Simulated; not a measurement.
# Collinear magnetic orders of CoCl2, part 2 of 2

Aim: find out whether CoCl2 carries moments, and which collinear order costs least.

Plane-wave spin-polarised DFT; first run at PBEsol with U = 2.1 eV on Co d; each input names its own settings.

So far, largest site moment (μB): step 2 (run 1 (ferro +)) 2.56; step 3 (start 2: antiferro q=(0,1/2,0) +−) 2.55.

**4. Start 3: antiferro q=(0,0,1/2) +−**

Level of this step: PBEsol with U = 2.1 eV on Co d; plane-wave spin-polarised DFT, collinear, default PAW files, self-consistent single point.

A self-consistent run from these starting moments shows which magnetic state they lead to.

To compare like with like, the orbital state of the lowest run so far is carried over.

The cell is doubled to 6 atoms to hold this order.

This run holds the same structure in another cell (b 7.080 → 3.540 Å, c 5.973 → 11.945 Å).

input.yaml reads:

```yaml
crystal:
  lattice:
    - [3.5400119547, 0.0, 0.0]
    - [-1.7700059773, 3.0657402824, 0.0]
    - [0.0, 0.0, 11.94501254]
  atoms:
    - { symbol: Co, position: [0.0, 0.0, 0.0], spin: 3.0 }
    - { symbol: Co, position: [0.0, 0.0, 0.5], spin: -3.0 }
    - { symbol: Cl, position: [0.66666667, 0.33333333, 0.38912756] }
    - { symbol: Cl, position: [0.66666667, 0.33333333, 0.88912756] }
    - { symbol: Cl, position: [0.33333333, 0.66666667, 0.11087244] }
    - { symbol: Cl, position: [0.33333333, 0.66666667, 0.61087244] }
magnetization:
  spin_polarized: true
kpoints:
  mp_grid: { grid: [10, 10, 3] }
hamiltonian:
  xc: pbesol
  hubbard:
    occupation_matrices:
      a0_more:
        matrix:
          - [0.998, 0.0, 0.0, 0.0, 0.0]
          - [0.0, 0.9965, 0.0, 0.0, 0.0002]
          - [0.0, 0.0, 0.9965, 0.0002, 0.0]
          - [0.0, 0.0, 0.0002, 0.9961, 0.0]
          - [0.0, 0.0002, 0.0, 0.0, 0.9961]
      a0_less:
        matrix:
          - [0.0457, 0.0, 0.0, 0.0, 0.0]
          - [0.0, 0.6215, 0.0, 0.0, -0.3957]
          - [0.0, 0.0, 0.6215, -0.3957, 0.0]
          - [0.0, 0.0, -0.3957, 0.5578, 0.0]
          - [0.0, -0.3957, 0.0, 0.0, 0.5578]
    sites:
      - { site: 0, l: d, u_eff: 2.1, starting_ns: [{ spin: up, occupation_matrix: a0_more }, { spin: down, occupation_matrix: a0_less }] }
      - { site: 1, l: d, u_eff: 2.1, starting_ns: [{ spin: up, occupation_matrix: a0_less }, { spin: down, occupation_matrix: a0_more }] }
scf:
  occupations: { method: fermi_dirac, width: 0.02 }
  lower_state_search: "off"
checkpoint:
  write: ground.run
  compress: false
  write_wavefunctions: false
  write_every: 100000
```

On the command line:

```console
dft run input.yaml --threads 2 --pin off --max-ram 5120MiB --backend cpu --events-out ev --progress --plain --runs-dir out
```

Numbers of over 12 decimals in the logs are rounded to 6 here.

Log:

```text
[...]
Crystal: 6 atoms, lattice volume = 129.636 Å³
Basis set: ecut = 420 eV, 2517 PW (Γ)
Bands: 41, of which v1, the nominal top of the filled ones, is band 31 counted from 1 (30 counted from 0)
Symmetry: 12 space group operations
[...]
k-points: 36 of 300
[...]
Starting moments: Σ|m| = 6 μB on 2 of 6 sites
[...]
Free energy (F): -14431.265150 eV
[...]
Internal energy: -14431.265150 eV  (E = F + TS)
E sigma→0 (E₀):  -14431.265150 eV
Fermi energy:    5.073026 eV
[...]
--- Specified on-site occupations, and those of the state reported ---
  electrons in the specified blocks: 14.7750 specified, 14.7775 found
[...]
Occupation matrices written to <dir>
[key lines of the parts left out:]
SCF converged after 15 iterations
Magnetization: 0.0000 μB (31.0000 up, 31.0000 down)
```

Run time: 12 s. Hardware: 2 threads of Arm Neoverse V1, shared host; peak memory 0.59 GiB.

Site moment by atom:

| atom | site moment (μB) |
| --- | --- |
| Co1 | 2.56 |
| Co2 | -2.56 |
| Cl3 | -0.15 |
| Cl4 | 0.15 |
| Cl5 | 0.15 |
| Cl6 | -0.15 |

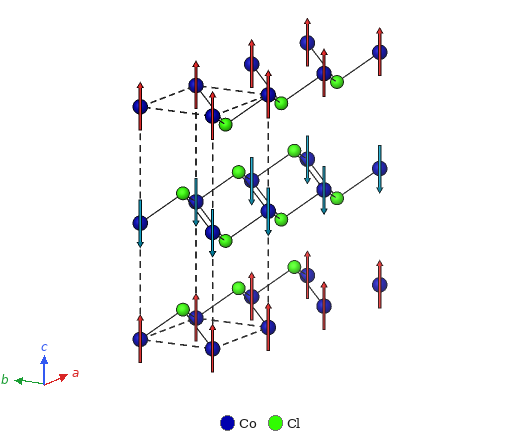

Site moment as arrows, the longest 2.56 μB. Up and down stand for the sign. Arrows give size and sign along the axis of quantisation, drawn up and down the page. The two directions have two colours. Bonds to atoms that aren't drawn are left out. 3×1×1 cells are drawn. Some periodic images of atoms are drawn too.

The run ends antiferromagnetic, with moments up to 2.56 μB, 0.513 meV an atom below the first run in free energy.

**5. Run 4 (antiferro q=(0,1/2,1/2) +−)**

A self-consistent run from these starting moments shows which magnetic state they lead to.

To compare like with like, the orbital state of the lowest run so far is carried over.

This order needs a doubled cell of 6 atoms.

This run holds the same structure in another cell (b 3.540 → 7.080 Å, c 11.945 → 6.943 Å, α 90.0 → 59.3°, β 90.0 → 104.8°).

input.yaml reads:

```yaml
crystal:
  lattice:
    - [3.5400119547, 0.0, 0.0]
    - [-3.5400119546, 6.1314805648, 0.0]
    - [-1.7700059773, 3.0657402824, 5.97250627]
  atoms:
    - { symbol: Co, position: [0.0, 0.0, 0.0], spin: 3.0 }
    - { symbol: Co, position: [0.0, 0.5, 0.0], spin: -3.0 }
    - { symbol: Cl, position: [0.66666667, 0.777539105, 0.77825512] }
    - { symbol: Cl, position: [0.66666667, 0.277539105, 0.77825512] }
    - { symbol: Cl, position: [0.33333333, 0.222460895, 0.22174488] }
    - { symbol: Cl, position: [0.33333333, 0.722460895, 0.22174488] }
magnetization:
  spin_polarized: true
kpoints:
  mp_grid: { grid: [10, 5, 10] }
hamiltonian:
  xc: pbesol
  hubbard:
    occupation_matrices:
      a0_more:
        matrix:
          - [0.998, 0.0, 0.0, 0.0, 0.0]
          - [0.0, 0.9964, 0.0, 0.0, 0.0001]
          - [0.0, 0.0, 0.9964, 0.0001, 0.0]
          - [0.0, 0.0, 0.0001, 0.9961, 0.0]
          - [0.0, 0.0001, 0.0, 0.0, 0.9961]
      a0_less:
        matrix:
          - [0.046, 0.0, 0.0, 0.0, 0.0]
          - [0.0, 0.6218, 0.0, 0.0, -0.3955]
          - [0.0, 0.0, 0.6218, -0.3955, 0.0]
          - [0.0, 0.0, -0.3955, 0.5579, 0.0]
          - [0.0, -0.3955, 0.0, 0.0, 0.5579]
    sites:
      - { site: 0, l: d, u_eff: 2.1, starting_ns: [{ spin: up, occupation_matrix: a0_more }, { spin: down, occupation_matrix: a0_less }] }
      - { site: 1, l: d, u_eff: 2.1, starting_ns: [{ spin: up, occupation_matrix: a0_less }, { spin: down, occupation_matrix: a0_more }] }
scf:
  occupations: { method: fermi_dirac, width: 0.02 }
  lower_state_search: "off"
checkpoint:
  write: ground.run
  compress: false
  write_wavefunctions: false
  write_every: 100000
```

Log:

```text
[...]
Crystal: 6 atoms, lattice volume = 129.636 Å³
Basis set: ecut = 420 eV, 2561 PW (Γ)
Bands: 41, of which v1, the nominal top of the filled ones, is band 31 counted from 1 (30 counted from 0)
Symmetry: 4 space group operations
[...]
k-points: 141 of 500
[...]
Starting moments: Σ|m| = 6 μB on 2 of 6 sites
[...]
Free energy (F): -14431.249790 eV
[...]
Internal energy: -14431.249790 eV  (E = F + TS)
E sigma→0 (E₀):  -14431.249790 eV
Fermi energy:    5.179088 eV
[...]
--- Specified on-site occupations, and those of the state reported ---
  electrons in the specified blocks: 14.7768 specified, 14.7745 found
[...]
Occupation matrices written to <dir>
[key lines of the parts left out:]
SCF converged after 16 iterations
Magnetization: 0.0000 μB (31.0000 up, 31.0000 down)
```

Elapsed: 37 s, on 2 threads; peak memory 1.2 GiB; 73 s of CPU time.

The run ends antiferromagnetic, with moments up to 2.55 μB, 2.05 meV an atom above the first run in free energy.

**6. Run 5 (ferro +)**

The same order again, its shells started from the orbital state of the lowest run.

input.yaml reads:

```yaml
crystal:
  lattice:
    - [3.5400119547, 0.0, 0.0]
    - [-1.7700059773, 3.0657402824, 0.0]
    - [0.0, 0.0, 5.97250627]
  atoms:
    - { symbol: Co, position: [0.0, 0.0, 0.0], spin: 3.0 }
    - { symbol: Cl, position: [0.66666667, 0.33333333, 0.77825512] }
    - { symbol: Cl, position: [0.33333333, 0.66666667, 0.22174488] }
magnetization:
  spin_polarized: true
kpoints:
  mp_grid: { grid: [10, 10, 6] }
hamiltonian:
  xc: pbesol
  hubbard:
    occupation_matrices:
      a0_more:
        matrix:
          - [0.998, 0.0, 0.0, 0.0, 0.0]
          - [0.0, 0.9964, 0.0, 0.0, 0.0001]
          - [0.0, 0.0, 0.9964, 0.0001, 0.0]
          - [0.0, 0.0, 0.0001, 0.9961, 0.0]
          - [0.0, 0.0001, 0.0, 0.0, 0.9961]
      a0_less:
        matrix:
          - [0.046, 0.0, 0.0, 0.0, 0.0]
          - [0.0, 0.6218, 0.0, 0.0, -0.3955]
          - [0.0, 0.0, 0.6218, -0.3955, 0.0]
          - [0.0, 0.0, -0.3955, 0.5579, 0.0]
          - [0.0, -0.3955, 0.0, 0.0, 0.5579]
    sites:
      - { site: 0, l: d, u_eff: 2.1, starting_ns: [{ spin: up, occupation_matrix: a0_more }, { spin: down, occupation_matrix: a0_less }] }
scf:
  occupations: { method: fermi_dirac, width: 0.02 }
  lower_state_search: "off"
checkpoint:
  write: ground.run
  compress: false
  write_wavefunctions: false
  write_every: 100000
```

Log:

```text
[...]
Crystal: 3 atoms, lattice volume = 64.818 Å³
Basis set: ecut = 420 eV, 1285 PW (Γ)
Bands: 21, of which v1, the nominal top of the filled ones, is band 16 counted from 1 (15 counted from 0)
Symmetry: 12 space group operations
[...]
k-points: 72 of 600
[...]
Starting moments: Σ|m| = 3 μB on 1 of 3 sites
[...]
Per-site moments (μB) at R_I (Å): [(2.556842, 1.004604), (0.148688, 1.004604), (0.148688, 1.004604)]
Free energy (F): -7215.631036 eV
[...]
Internal energy: -7215.631036 eV  (E = F + TS)
E sigma→0 (E₀):  -7215.631036 eV
Fermi energy:    5.075882 eV
[...]
--- Specified on-site occupations, and those of the state reported ---
  electrons in the specified blocks: 7.3884 specified, 7.3880 found
[...]
Occupation matrices written to <dir>
[key lines of the parts left out:]
SCF converged after 12 iterations
Magnetization: 3.0000 μB (17.0000 up, 14.0000 down)
```

Elapsed: 6.8 s, on 2 threads; peak memory 0.44 GiB.

The run ends ferromagnetic, with moments up to 2.56 μB.

It ends on the same state as the earlier run of this order.

**7. Order 6, typed as antiferro q=(0,1/2,0) +−**

An open shell under U can end in several orbital states, so this order is run again from the occupation matrices of the lowest run so far.

Edit input.yaml of step 6 so:

```diff
@@ -3,3 +3,3 @@
     - [3.5400119547, 0.0, 0.0]
-    - [-1.7700059773, 3.0657402824, 0.0]
+    - [-3.5400119546, 6.1314805648, 0.0]
     - [0.0, 0.0, 5.97250627]
@@ -7,4 +7,7 @@
     - { symbol: Co, position: [0.0, 0.0, 0.0], spin: 3.0 }
-    - { symbol: Cl, position: [0.66666667, 0.33333333, 0.77825512] }
-    - { symbol: Cl, position: [0.33333333, 0.66666667, 0.22174488] }
+    - { symbol: Co, position: [0.0, 0.5, 0.0], spin: -3.0 }
+    - { symbol: Cl, position: [0.66666667, 0.166666665, 0.77825512] }
+    - { symbol: Cl, position: [0.66666667, 0.666666665, 0.77825512] }
+    - { symbol: Cl, position: [0.33333333, 0.333333335, 0.22174488] }
+    - { symbol: Cl, position: [0.33333333, 0.833333335, 0.22174488] }
 magnetization:
@@ -12,3 +15,3 @@
 kpoints:
-  mp_grid: { grid: [10, 10, 6] }
+  mp_grid: { grid: [10, 5, 6] }
 hamiltonian:
@@ -33,2 +36,3 @@
       - { site: 0, l: d, u_eff: 2.1, starting_ns: [{ spin: up, occupation_matrix: a0_more }, { spin: down, occupation_matrix: a0_less }] }
+      - { site: 1, l: d, u_eff: 2.1, starting_ns: [{ spin: up, occupation_matrix: a0_less }, { spin: down, occupation_matrix: a0_more }] }
 scf:
```

Log:

```text
[...]
Crystal: 6 atoms, lattice volume = 129.636 Å³
Basis set: ecut = 420 eV, 2553 PW (Γ)
Bands: 41, of which v1, the nominal top of the filled ones, is band 31 counted from 1 (30 counted from 0)
Symmetry: 4 space group operations
[...]
k-points: 96 of 300
[...]
Starting moments: Σ|m| = 6 μB on 2 of 6 sites
[...]
Free energy (F): -14431.250709 eV
[...]
Internal energy: -14431.250709 eV  (E = F + TS)
E sigma→0 (E₀):  -14431.250709 eV
Fermi energy:    5.175090 eV
[...]
--- Specified on-site occupations, and those of the state reported ---
  electrons in the specified blocks: 14.7768 specified, 14.7749 found
[...]
Occupation matrices written to <dir>
[key lines of the parts left out:]
SCF converged after 16 iterations
Magnetization: 0.0000 μB (31.0000 up, 31.0000 down)
```

Elapsed: 26 s, on 2 threads; peak memory 0.95 GiB.

The run ends antiferromagnetic, with moments up to 2.55 μB, 1.89 meV an atom above the first run in free energy.

It ends on the same state as the earlier run of this order.

**8. Energies of the orders**

Lowest of the starts tried; no proof of the ground state. Ranking, by row:

| typed order | final state | order kept | energy over the lowest (meV an atom) | energy (meV a magnetic atom) | largest moment (μB) | net moment (μB a cell) | atoms |
| --- | --- | --- | --- | --- | --- | --- | --- |
| antiferro q=(0,0,1/2) +- | antiferromagnetic | yes | 0 | 0 | 2.556 | 0 | 6 |
| ferro + | ferromagnetic | yes | 0.513 | 1.539 | 2.557 | 3 | 3 |
| antiferro q=(0,1/2,0) +- | antiferromagnetic | yes | 2.407 | 7.221 | 2.551 | 0 | 6 |
| antiferro q=(0,1/2,1/2) +- | antiferromagnetic | yes | 2.56 | 7.68 | 2.551 | 0 | 6 |

**9. Do the couplings give these energies?**

Couplings from a run on the lowest state (constrained moments), the nearest shells, then any above a tenth of the largest J:

| pair | distance (Å) | mean J (meV) | range within the shell (meV) |
| --- | --- | --- | --- |
| Co–Co | 3.54 | 0.875 | 0 |
| Co–Co | 5.97 | -0.00473 | 0 |
| Co–Co | 6.13 | -0.0141 | 0 |
| Co–Co | 6.94 | -0.0251 | 0 |
| Co–Co | 7.08 | -0.376 | 0 |
| Co–Co | 8.56 | -0.0384 | 0.076 |
| Co–Co | 9.26 | -6.4e-4 | 0 |
| Co–Co | 9.37 | -0.00107 | 0 |

With E = −Σ J e·e over ordered pairs, summed pair by pair out to 11.11 Å, the orders cost (meV a magnetic atom):

| typed order | self-consistent | from the couplings |
| --- | --- | --- |
| antiferro q=(0,0,1/2) +- | 0.0 | 0.0 |
| ferro + | 1.5 | 1.6 |
| antiferro q=(0,1/2,0) +- | 7.2 | 7.3 |
| antiferro q=(0,1/2,1/2) +- | 7.7 | 7.8 |

**10. Results**

```
lowest state found                : antiferromagnetic (typed antiferro q=(0,0,1/2) +−)
largest site moment in that state : 2.56 μB
net moment a cell in that state   : 0 μB
next state                        : ferromagnetic, 1.54 meV a magnetic atom higher
```

**Reading.** Of the runs that finished, the antiferromagnetic state from the start «antiferro q=(0,0,1/2) +−» lies lowest, with moments up to 2.56 μB, 1.5 meV a magnetic atom below the next, a ferromagnetic state. The two lowest states lie so close that the mesh, the functional or spin–orbit coupling could swap them. The moments on Co change by no more than 1 % between the orders, so they keep their size. A coupling run on the lowest state with moments reads a negative rotation (-0.51 meV a cell at q = (0.00, 0.10, 0.00) of its cell, a point of a coarse mesh), so another order, collinear or not, may lie lower; for orders in the ranking the self-consistent energies outweigh this reading. The couplings rank the orders as the self-consistent runs do; the largest miss is 0.120 meV, on an order at 7.68 meV.

Caveats: The k meshes of the cells are not all equivalent, which blurs small differences. Only 4 distinct end states were reached, which is no proof of the ground state: further patterns and wavevectors are not in the ranking. The cell is a computed entry of a database, at its computed volume; whether it is the phase that this substance takes at low temperature was not checked, so the results belong to this structure alone. The program's own search for lower states was off in the run that this rests on.

[Logs and program files are shortened in this print: banners, set-up blocks, solver, clock and traceback lines can be left out without a mark of their own.]

[Logs are printed without paths, hosts, clocks, repeated set-up lines and the standing remarks that a program may print on its own settings, such as how far it seeks lower states.]

[Hosts, paths, dates, database ids (printed as entryN), source tags and the programs' standing remarks are cut or masked in the printed files.]

[Where a cell is said to come from a database of computed structures, the database is the Materials Project.]
